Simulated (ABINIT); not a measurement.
# BaO, BaS and BaTe side by side

BaO, BaS and BaTe in one structure type (Fm3̄m), each from a PBE calculation by ABINIT. They differ in one element alone, O, S and Te, which stand in one column of the periodic table. Each panel has its zero at its own valence-band top.

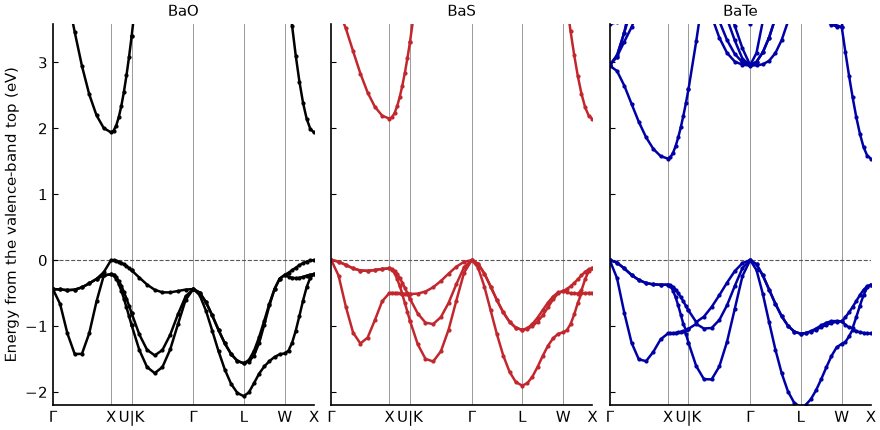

| compound | a (Å) | gap on the path (eV) | kind | valence top | conduction bottom |
| --- | --- | --- | --- | --- | --- |
| BaO | 5.50 | 1.94 | direct | X | X |
| BaS | 6.39 | 2.15 | indirect | Γ | X |
| BaTe | 6.99 | 1.54 | indirect | Γ | X |

The gap doesn't follow the column: BaO has 1.94 eV, BaS has 2.15 eV and BaTe has 1.54 eV. BaO is direct, BaS is indirect and BaTe is indirect. Spin–orbit coupling is left out, which matters most for the heaviest of them.

Wall times in the study that this comes from, which may hold more runs than are used here (ABINIT, PBE, 2 atoms), on shared hosts:

| run | formula | k-mesh | cutoff | hardware | wall time |
| --- | --- | --- | --- | --- | --- |
| SCF | BaO | 6×6×6 | 36 Ha | 4 MPI ranks of Arm Neoverse V1 | 8.7 s |
| bands | BaO | – | 36 Ha | 4 MPI ranks of Arm Neoverse V1 | 9.4 s |
| SCF | BaS | 6×6×6 | 20 Ha | 4 MPI ranks of Arm Neoverse V1 | 5.8 s |
| bands | BaS | – | 20 Ha | 4 MPI ranks of Arm Neoverse V1 | 8 s |
| SCF | BaTe | 6×6×6 | 34 Ha | 1 thread of Intel Xeon Platinum 8488C (Sapphire Rapids) | 50 s |
| bands | BaTe | – | 34 Ha | 1 thread of Intel Xeon Platinum 8488C (Sapphire Rapids) | 76 s |

Each time is that of one step. Some steps read the files of earlier runs, which need not all be listed here.
